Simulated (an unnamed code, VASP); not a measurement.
**CaSe: VASP beside the unnamed code**

One calculation is typed for both programs; each brings its own data sets and cutoff. How far apart do they land?

Calculated with the unnamed code; plane waves, with VASP 6.6.1 beside it; band structure at r2SCAN, band structure at LDA, spin-orbit coupling and dielectric response at LDA.

## Step 1: The starting structure

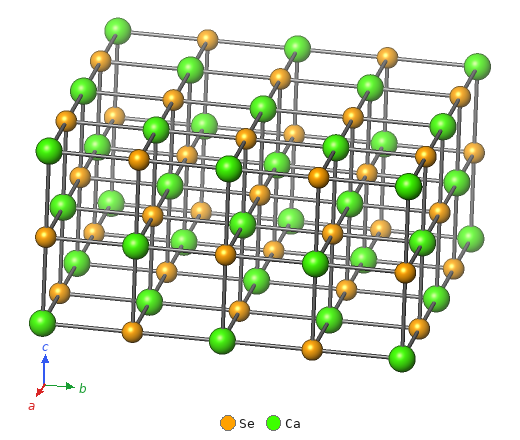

The cell as given, slightly off an axis (selenium orange, calcium green). 2×2×1 cells are drawn. This picture shows the conventional cell, with its axes. Some periodic images of atoms are drawn too.

Coordinates:

```xyz
2
Lattice="0.0000 2.9702 2.9702 2.9702 0.0000 2.9702 2.9702 2.9702 0.0000" Properties=species:S:1:pos:R:3 pbc="T T T"
Se    2.9702    2.9702    2.9702
Ca    0.0000    0.0000    0.0000
```

## Step 2: VASP: band structure, r2SCAN

The same path points are solved in both programs, so levels can be compared one by one.

Lines of VASP's logs that name or quote its potential files are left out.

INCAR

```
SYSTEM = CaSe
PREC = Accurate
ENCUT = 350
EDIFF = 1E-06
NELM = 100
ISMEAR = 0
SIGMA = 0.03
LREAL = .FALSE.
ALGO = Normal
METAGGA = R2SCAN
LASPH = .TRUE.
NBANDS = 20
LORBIT = 11
LWAVE = .FALSE.
LCHARG = .FALSE.
KPAR = 4
```

POSCAR

```
CaSe
1.0
    0.0000000000      2.9702381052      2.9702381052
    2.9702381052      0.0000000000      2.9702381052
    2.9702381052      2.9702381052      0.0000000000
Se Ca
1 1
Direct
    0.5000000000      0.5000000000      0.5000000000
    0.0000000000      0.0000000000      0.0000000000
```

KPOINTS

```
Automatic mesh
0
Gamma
6 6 6
0 0 0
```

KPOINTS_OPT

```
Line mode
10
Line-mode
Reciprocal
  0.00000000   0.00000000   0.00000000 GAMMA
  0.50000000   0.00000000   0.50000000 X

  0.50000000   0.00000000   0.50000000 X
  0.50000000   0.25000000   0.75000000 W

  0.50000000   0.25000000   0.75000000 W
  0.37500000   0.37500000   0.75000000 K

  0.37500000   0.37500000   0.75000000 K
  0.00000000   0.00000000   0.00000000 GAMMA

  0.00000000   0.00000000   0.00000000 GAMMA
  0.50000000   0.50000000   0.50000000 L

  0.50000000   0.50000000   0.50000000 L
  0.62500000   0.25000000   0.62500000 U

  0.62500000   0.25000000   0.62500000 U
  0.50000000   0.25000000   0.75000000 W

  0.50000000   0.25000000   0.75000000 W
  0.50000000   0.50000000   0.50000000 L

  0.50000000   0.50000000   0.50000000 L
  0.37500000   0.37500000   0.75000000 K

  0.62500000   0.25000000   0.62500000 U
  0.50000000   0.00000000   0.50000000 X
```

PAW data sets: Se and Ca_sv (PBE family, release 64).

On the command line:

```console
> mpirun -np 4 vasp_std
```

Numbers of over 12 decimals in the logs are rounded to 6 here.

Output:

```text
[banner, memory and clock lines left out]
running    4 mpi-ranks, on    1 nodes
 distrk:  each k-point on    1 cores,    4 groups
 distr:  one band on    1 cores,    1 groups

 POSCAR found type information on POSCAR SeCa
 POSCAR found :  2 types and       2 ions
|                                                                             |
|               ----> ADVICE to this user running VASP <----                  |
|                                                                             |
|     You enforced a specific xc type in the INCAR file but a different       |
|     [... a line on the potential file left out ...]
|     I HOPE YOU KNOW WHAT YOU ARE DOING!                                     |
|                                                                             |

 LDA part: xc-table for (None), standard interpolation
 POSCAR, INCAR and KPOINTS ok, starting setup
 FFT: planning ... GRIDC
 FFT: planning ... GRID_SOFT
 FFT: planning ... GRID
 WAVECAR not read
 entering main loop
       N       E                     dE             d eps       ncg     rms          rms(c)
DAV:   1     0.814352679226E+02    0.81435E+02   -0.59091E+03   640   0.568E+02
DAV:   2    -0.246787251236E+02   -0.10611E+03   -0.10013E+03   760   0.183E+02
DAV:   3    -0.288082910933E+02   -0.41296E+01   -0.40805E+01   804   0.351E+01
DAV:   4    -0.289318642715E+02   -0.12357E+00   -0.12325E+00   892   0.519E+00
DAV:   5    -0.289323839411E+02   -0.51967E-03   -0.51966E-03   800   0.330E-01    0.404E+00
DAV:   6    -0.259690658856E+02    0.29633E+01   -0.12526E+00   940   0.739E+00    0.305E+00
DAV:   7    -0.259882864435E+02   -0.19221E-01   -0.30649E-01   712   0.264E+00    0.665E-01
DAV:   8    -0.259762627412E+02    0.12024E-01   -0.23264E-02   708   0.816E-01    0.619E-01
DAV:   9    -0.259781423007E+02   -0.18796E-02   -0.27462E-03   688   0.414E-01    0.201E-01
DAV:  10    -0.259781597887E+02   -0.17488E-04   -0.67800E-05   760   0.571E-02    0.678E-02
DAV:  11    -0.259781863186E+02   -0.26530E-04   -0.53784E-05   960   0.461E-02    0.133E-02
DAV:  12    -0.259781903096E+02   -0.39910E-05   -0.58663E-06   756   0.177E-02    0.995E-03
DAV:  13    -0.259781895648E+02    0.74482E-06   -0.34789E-07   432   0.445E-03
   1 F= -.25978190E+02 E0= -.25978190E+02  d E =-.602301E-49
 Start KPOINTS_OPT (optional k-point list driver)
k-point batch [1-16\100]
       N       E                     dE             ncg
DAV:   1    -0.161612267595E+04   -0.65121E+04      640
DAV:   2    -0.327552330570E+04   -0.16594E+04      772
DAV:   3    -0.333136157926E+04   -0.55838E+02      768
DAV:   4    -0.333309281987E+04   -0.17312E+01      940
DAV:   5    -0.333310077559E+04   -0.79557E-02      740
DAV:   6    -0.333310088254E+04   -0.10694E-03      944
DAV:   7    -0.333310088284E+04   -0.29770E-06      592
[...]
k-point batch [97-100\100]
       N       E                     dE             ncg
DAV:   1     0.517787450399E+04   -0.21838E+04      160
DAV:   2     0.476518604357E+04   -0.41269E+03      196
DAV:   3     0.475122856554E+04   -0.13957E+02      220
DAV:   4     0.475072472080E+04   -0.50384E+00      208
DAV:   5     0.475072331516E+04   -0.14056E-02      212
DAV:   6     0.475072329512E+04   -0.20042E-04      212
DAV:   7     0.475072329508E+04   -0.39617E-07      172
```

OUTCAR, selected parts (step 2):

```text
ion  position               nearest neighbor table
   1  0.500  0.500  0.500-   2 2.97   2 2.97   2 2.97   2 2.97   2 2.97   2 2.97
   2  0.000  0.000  0.000-   1 2.97   1 2.97   1 2.97   1 2.97   1 2.97   1 2.97

  LATTYP: Found a face centered cubic cell.
 ALAT       =     5.9404762104

 Subroutine GETGRP returns: Found 48 space group operations
 (whereof 48 operations were pure point group operations)

The static configuration has the point symmetry O_h .

 Found     16 irreducible k-points:

   k-points           NKPTS =     16   k-points in BZ     NKDIM =     16   number of bands    NBANDS=     20

   dimension x,y,z NGX =    28 NGY =   28 NGZ =   28
   dimension x,y,z NGXF=    56 NGYF=   56 NGZF=   56

   ENCUT  =  350.0 eV  25.72 Ry    5.07 a.u.   6.41  6.41  6.41*2*pi/ulx,y,z

   NELECT =      16.0000    total number of electrons

 k-points in reciprocal lattice and weights: Automatic mesh
   0.00000000  0.00000000  0.00000000       0.005
   0.16666667  0.00000000  0.00000000       0.037
   0.33333333  0.00000000  0.00000000       0.037
   0.50000000  0.00000000  0.00000000       0.019
   0.16666667  0.16666667  0.00000000       0.028
   0.33333333  0.16666667  0.00000000       0.111
   0.50000000  0.16666667  0.00000000       0.111
  -0.33333333  0.16666667  0.00000000       0.111
  -0.16666667  0.16666667  0.00000000       0.056
[...]
-0.33333333  0.33333333  0.16666667       0.111
  -0.33333333  0.50000000  0.16666667       0.056

 average (electrostatic) potential at core
       1 -58.5325       2 -50.2601

 E-fermi :   2.4035

 k-point     1 :       0.0000    0.0000    0.0000
  band No.  band energies     occupation
    ...
      4     -19.3495      2.00000
      5     -10.0519      2.00000
      6       2.0961      2.00000
      7       2.0961      2.00000
      8       2.0961      2.00000
      9       6.1626      0.00000
     10       6.3281      0.00000
     11       6.3281      0.00000
     12       6.3281      0.00000
     13       6.9143      0.00000
    ...

 k-point     2 :       0.1667    0.0000    0.0000
  band No.  band energies     occupation
    ...
      4     -19.3513      2.00000
      5      -9.8914      2.00000
      6       0.9729      2.00000
      7       1.7275      2.00000
      8       1.7275      2.00000
      9       6.2985      0.00000
     10       6.6925      0.00000
     11       6.6925      0.00000
     12       7.5424      0.00000
     13       7.6020      0.00000
    ...

 k-point     3 :       0.3333    0.0000    0.0000
  band No.  band energies     occupation
    ...
      4     -19.3547      2.00000
      5      -9.5439      2.00000
      6      -0.5225      2.00000
      7       1.1643      2.00000
      8       1.1643      2.00000
      9       6.6106      0.00000
     10       7.5389      0.00000
     11       7.5389      0.00000
     12       8.8093      0.00000
     13       9.0718      0.00000
    ...

  Total        0.0088440      0.0088440      0.0088440     -0.0000000      0.0000000     -0.0000000
  in kB        0.2703691      0.2703691      0.2703691     -0.0000000      0.0000000     -0.0000000
  external PRESSURE =       0.2703691 kB  Pullay stress =       0.0000000 kB

  energy-cutoff  :      350.00
  volume of cell :       52.41
      direct lattice vectors                 reciprocal lattice vectors
     0.000000000  2.970238105  2.970238105    -0.168336673  0.168336673  0.168336673
     2.970238105  0.000000000  2.970238105     0.168336673 -0.168336673  0.168336673
     2.970238105  2.970238105  0.000000000     0.168336673  0.168336673 -0.168336673

 POSITION                                       TOTAL-FORCE (eV/Angst)
 -----------------------------------------------------------------------------------
      2.97024      2.97024      2.97024        -0.000000      0.000000     -0.000000
      0.00000      0.00000      0.00000         0.000000     -0.000000      0.000000
 -----------------------------------------------------------------------------------
    total drift:                                0.000000      0.000000      0.000000

  FREE ENERGIE OF THE ION-ELECTRON SYSTEM (eV)
  ---------------------------------------------------
  free  energy   TOTEN  =       -25.9781895648 eV

  energy  without entropy=      -25.9781895648  energy(sigma->0) =      -25.97818956

 total charge
# of ion       s       p       d       tot
------------------------------------------
    1        1.425   2.549   0.004   3.978
    2        2.027   5.854   0.215   8.096
--------------------------------------------------
tot          3.451   8.404   0.220  12.075

[... 3 further parts left out ...]
```

The run ends at a pressure of 0.03 GPa.

## Step 3: unnamed code: band structure, r2SCAN

The unnamed code runs on its default PAW (the set named soft_2) files.

The same cell, functional, mesh and smearing now go to the unnamed code, which takes its cutoff from its data sets.

input.yaml

```yaml
crystal:
  lattice:
    - [0.0, 2.9702381052, 2.9702381052]
    - [2.9702381052, 0.0, 2.9702381052]
    - [2.9702381052, 2.9702381052, 0.0]
  atoms:
    - { symbol: Se, position: [0.5, 0.5, 0.5] }
    - { symbol: Ca, position: [0.0, 0.0, 0.0] }
hamiltonian:
  xc: r2scan
  pseudopotentials: { kind: paw }
kpoints:
  mp_grid: { grid: [6, 6, 6] }
  band_path:
    path:
      - [0.0, 0.0, 0.0]
      - [0.16667, 0.0, 0.16667]
      - [0.33333, 0.0, 0.33333]
      - [0.5, 0.0, 0.5]
      - [0.5, 0.08333, 0.58333]
      - [0.5, 0.19444, 0.69444]
      - [0.5, 0.25, 0.75]
      - [0.45833, 0.29167, 0.75]
      - [0.40278, 0.34722, 0.75]
      - [0.375, 0.375, 0.75]
      - [0.20833, 0.20833, 0.41667]
      - [0.08333, 0.08333, 0.16667]
      - [0.0, 0.0, 0.0]
      - [0.22222, 0.22222, 0.22222]
      - [0.38889, 0.38889, 0.38889]
      - [0.51389, 0.47222, 0.51389]
      - [0.55556, 0.38889, 0.55556]
      - [0.61111, 0.27778, 0.61111]
      - [0.61111, 0.25, 0.63889]
      - [0.56944, 0.25, 0.68056]
      - [0.51389, 0.25, 0.73611]
      - [0.5, 0.27778, 0.72222]
      - [0.5, 0.38889, 0.61111]
      - [0.5, 0.47222, 0.52778]
      - [0.48611, 0.48611, 0.52778]
      - [0.43056, 0.43056, 0.63889]
      - [0.38889, 0.38889, 0.72222]
      - [0.59722, 0.19444, 0.59722]
      - [0.55556, 0.11111, 0.55556]
      - [0.5, 0.0, 0.5]
    npoints: 1
scf:
  occupations: { method: gaussian, width: 0.03 }
  n_extra_bands: 7
output:
  forces: true
  stress: true
  eigenvalues: true
  write_density: true
  write_potential: true
  elf: true
  volumetric_format: npy
```

On the command line:

```console
> dft run input.yaml --threads 2 --pin off --max-ram 4608MiB --backend cpu --events-out ev --progress --plain --runs-dir out
```

Output:

```text
scf.n_extra_bands = 7 over 13 filled bands (N_el = 26.0): the run solves 20 bands
Engine: dft, aarch64-unknown-linux-gnu
Pseudopotentials: kind: paw
Pseudopotential: Se, paw, valence charge 16, recommended cutoff 500 eV (meta_gga), Se.paw
Pseudopotential: Ca, paw, valence charge 10, recommended cutoff 500 eV (meta_gga), Ca.paw
Functional definition: r2SCAN
  parameter k0 = 0.174
  parameter k1 = 0.065
  parameter a1 = 4.9479
  exchange = r2scan_x(k0 = k0, k1 = k1, a1 = a1)
  correlation = r2scan_c
Crystal: 2 atoms, lattice volume = 52.409 Å³
Basis set: ecut = 500 eV, 1363 PW (Γ), exchange–correlation on 128×128×128 points (64 copies of the dense FFT grid, shifted against one another)
Bands: 20, of which v1, the nominal top of the filled ones, is band 13 counted from 1 (12 counted from 0)
Symmetry: 48 space group operations
Space group: Fm-3m (ITA 225), of the structure as read, at distance tolerance 3.7e-5 Å
k-points: 16 of 216
Non-local potential: Se, projectors of the file, l = 0: 2, l = 1: 2, l = 2: 3, l = 3: 1
Non-local potential: Ca, projectors of the file, l = 0: 3, l = 1: 2, l = 2: 2
PAW form: soft (Blöchl's): semilocal exchange-correlation on the pseudo side does not see the compensation charge
PAW frozen core: Se, regenerated for the run's functional (the file was generated under x = pbe(κ = 0.804, μ = 0.219515), c = pbe(β = 0.066725))
PAW frozen core: Ca, regenerated for the run's functional (the file was generated under x = pbe(κ = 0.804, μ = 0.219515), c = pbe(β = 0.066725))
PAW one-centre angular grid: Se, 590 points (default); XC on 160 Gauss nodes
PAW one-centre angular grid: Ca, 302 points (default); XC on 160 Gauss nodes
Initial density: superposition of atomic densities (neutral atoms: chi_scale 0, normalization atom), corrected by the library's trained network
Initial wavefunctions: pseudopotential atomic-orbital guess
Functional: x = r2scan, c = r2scan; τ floored in thin density (d = 2e-4 eV/Å³)
SCF iter   1: F=—  HF=-7304.413011 eV  |F-HF|=—  |Δ(HF+E_count)|=         —  Δρ=5.70e-3  dr2=2.60e-2  dr2_τ=8.91e-3  ethr=1.77e-3  ⟨swp⟩=7.2  Hψ=1878  notcnv=0  defer=1
preconditioner: auto → none  [insulator: Δε(μ)=2.650 eV  Ē_g=10.799 eV  σ=0.030 eV  W_gap=1.00  n_scr=14 (ndim 8)  ℏωp=14.5 eV  f_vac=0.001  D(μ)=0.00/eV (n_scr^D=0)  ε∞_Penn≈2.8]
SCF iter   2: F=—  HF=-7304.448309 eV  |F-HF|=—  |Δ(HF+E_count)|=   3.53e-2  Δρ=1.85e-3  dr2=1.03e-3  dr2_τ=4.28e-4  ethr=9.99e-5  ⟨swp⟩=3.9  Hψ=782  notcnv=0  defer=22
SCF iter   3: F=—  HF=-7304.448353 eV  |F-HF|=—  |Δ(HF+E_count)|=   4.39e-5  Δρ=8.76e-4  dr2=1.93e-4  dr2_τ=1.76e-5  ethr=3.97e-6  ⟨swp⟩=2.0  Hψ=509  notcnv=0  defer=22
SCF iter   4: F=—  HF=-7304.448459 eV  |F-HF|=—  |Δ(HF+E_count)|=   1.06e-4  Δρ=2.68e-4  dr2=1.92e-5  dr2_τ=3.94e-6  ethr=7.44e-7  ⟨swp⟩=2.0  Hψ=426  notcnv=0  defer=22
SCF iter   5: F=—  HF=-7304.448464 eV  |F-HF|=—  |Δ(HF+E_count)|=   4.71e-6  Δρ=3.81e-5  dr2=4.06e-7  dr2_τ=3.82e-8  ethr=7.38e-8  ⟨swp⟩=3.0  Hψ=554  notcnv=0  defer=22
SCF iter   6: F=-7304.448464 eV  HF=-7304.448464 eV  |F-HF|=1.13e-8  |Δ(HF+E_count)|=   5.51e-8  Δρ=4.79e-6  dr2=1.15e-8  dr2_τ=1.02e-9  ethr=3.85e-10  ⟨swp⟩=12.3  Hψ=2203  notcnv=0
SCF 1 converged in 6 iterations: F = -7304.448464 eV  dr2 = 1.15e-8
  greatest PAW one-centre occupation: 1.000 electrons in one spin orbital (limit 2), on the Se atom at site 0 (counted from 0), in its partial waves of l = 2
NSCF: frozen V_eff on 30 k-points
SCF converged after 6 iterations
Free energy (F): -7304.448464 eV
Harris-Foulkes:  -7304.448464 eV  (|F-HF|=1.13e-8)
Internal energy: -7304.448464 eV  (E = F + TS)
E sigma→0 (E₀):  -7304.448464 eV
Fermi energy:    7.930653 eV
--- Per-component energies (eV) ---
  E_band       = -535.780949
  E_kinetic    = 398.358953
  E_local      = -3220.612546  (includes V_loc(G=0)·N_el)
  E_nonlocal   = -533.369033
  E_hartree    = 1479.017962
  E_xc         = -236.808369
  E_vxc        = -301.765770  (∫ρ·V_xc dr)
  E_paw        = -2788.179657  (= ΣΔE_a)
  E_vpaw       = 146.791995  (= ΣTr[D̂ρ^β])
  E_aug_tail   = -0.000209  (compensation charges beyond the density's cutoff)
  E_vtau       = 16.782269  (kinetic-family band-sum trace: ∫τ·v_τ [+ j·A + Jᵃ·Aᵃ] dr)
  E_ewald      = -2400.870131
  E_core_change = -1.985436  (= ΣΔE_core)
  E_smearing   = -0.000000  (= −TS)
  E_closure    = 0.000000  (closes the sum)
  Σ components = -7304.448464   (vs F -7304.448464, Δ=0.00e0)
--- Forces (eV/Å), atoms counted from 1 ---
  atom   1  Se     0.00000000    -0.00000000    -0.00000000
  atom   2  Ca    -0.00000000     0.00000000    -0.00000000
  max |Σ_I F_I| component: 1.58e-30 eV/Å
--- Stress (GPa, compression-positive) ---
       -0.146673      -0.000000      -0.000000
        0.000000      -0.146673      -0.000000
       -0.000000      -0.000000      -0.146673
  P = ⅓ Tr σ = -0.1467 GPa (-1.467 kbar)
--- Band table (eV; the first three rows and the last of 16) ---
  k-point 0: bands = [... 9 lower, -5.4755, 6.6690, 6.6690, 6.6690, 10.7367, 10.8936, 10.8936, 10.8936, ... 3 higher]
  k-point 1: bands = [... 9 lower, -5.3155, 5.5455, 6.3014, 6.3014, 10.8670, 11.2574, 11.2574, 12.1157, ... 3 higher]
  k-point 2: bands = [... 9 lower, -4.9692, 4.0496, 5.7394, 5.7394, 11.1802, 12.1002, 12.1002, 13.3761, ... 3 higher]
  k-point 15: bands = [... 9 lower, -4.8222, 4.4006, 5.1137, 5.1896, 10.4828, 12.4529, 12.5662, 13.0691, ... 3 higher]
```

The job ended after 2.8 s (2 threads of Arm Neoverse V1, shared host; peak memory 0.44 GiB).

## Step 4: Side by side

Known differences besides the PAW data sets themselves: VASP keeps PBE cores, the unnamed code makes them for the functional; the data sets hold 26 valence electrons in the unnamed code (default PAW (the set named soft_2) files) and 16 in VASP; the cutoff is 500 eV in the unnamed code and 350 eV in VASP. Total energies have different zeros and are not compared.

Compared:

```tsv
quantity	unnamed code	VASP	difference
pressure (GPa)	-0.15	0.03	-0.17
gap over the path points (eV)	2.523	2.524	0.000
```

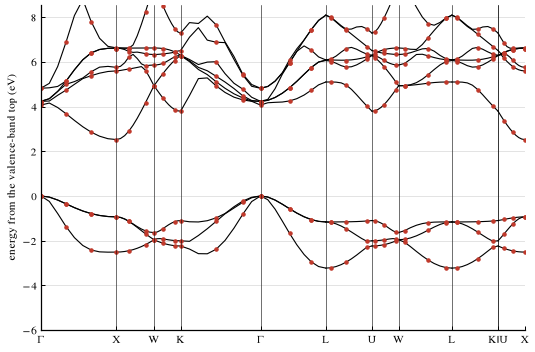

Bands from VASP (lines) and levels from the unnamed code (dots). Dots without a line are higher empty bands that the VASP plot leaves out.

Levels at points of the path, from each program's valence-band top (eV; 3 filled, then empty):

```tsv
k (reciprocal lattice)	unnamed code	VASP
0.000 0.000 0.000	0.00 0.00 0.00 4.07 4.22 4.22	0.00 0.00 0.00 4.07 4.23 4.23
0.167 0.000 0.167	-1.37 -0.35 -0.35 3.67 4.74 4.99	-1.37 -0.35 -0.35 3.68 4.74 5.00
0.333 0.000 0.333	-2.42 -0.79 -0.79 2.85 5.38 5.56	-2.42 -0.79 -0.79 2.86 5.38 5.56
0.500 0.000 0.500	-2.52 -0.94 -0.94 2.52 5.59 5.75	-2.51 -0.94 -0.94 2.52 5.59 5.75
0.500 0.083 0.583	-2.45 -1.14 -1.13 2.90 5.68 6.21	-2.45 -1.14 -1.13 2.90 5.68 6.22
0.500 0.194 0.694	-2.18 -1.70 -1.56 4.18 5.61 5.82	-2.17 -1.70 -1.56 4.18 5.62 5.82
0.500 0.250 0.750	-1.96 -1.96 -1.64 4.92 4.92 5.85	-1.96 -1.96 -1.64 4.93 4.93 5.86
0.458 0.292 0.750	-2.12 -1.93 -1.47 4.38 5.46 5.93	-2.11 -1.92 -1.47 4.38 5.47 5.93
0.403 0.347 0.750	-2.23 -2.00 -1.15 3.86 6.06 6.22	-2.22 -1.99 -1.15 3.87 6.07 6.22
0.375 0.375 0.750	-2.24 -2.01 -1.10 3.79 6.27 6.28	-2.24 -2.00 -1.10 3.79 6.28 6.29
```

Among the levels compared (up to four filled and three empty ones at each point), filled levels agree within 5 meV and empty ones within 17 meV.

## Step 5: Looking for the cause

An all-electron run, which needs no data sets, serves as referee.

```tsv
run	difference in gap over the path points (eV)
as above	-4.0e-4
The unnamed code's all-electron LAPW method	0.0012
```

The further unnamed-code run took 8.7 s on 2 threads of Arm Neoverse V1, shared host.

(Part 1 of 2 ends here.)

[Lines on the potential files, build, host, timing and source positions are cut from VASP's logs without a mark.]

[Logs are printed without paths, hosts, clocks, repeated set-up lines and the standing remarks that a program may print on its own settings, such as how far it seeks lower states.]

[Hosts, paths, dates, database ids (printed as entryN), source tags and the programs' standing remarks are cut or masked in the printed files.]
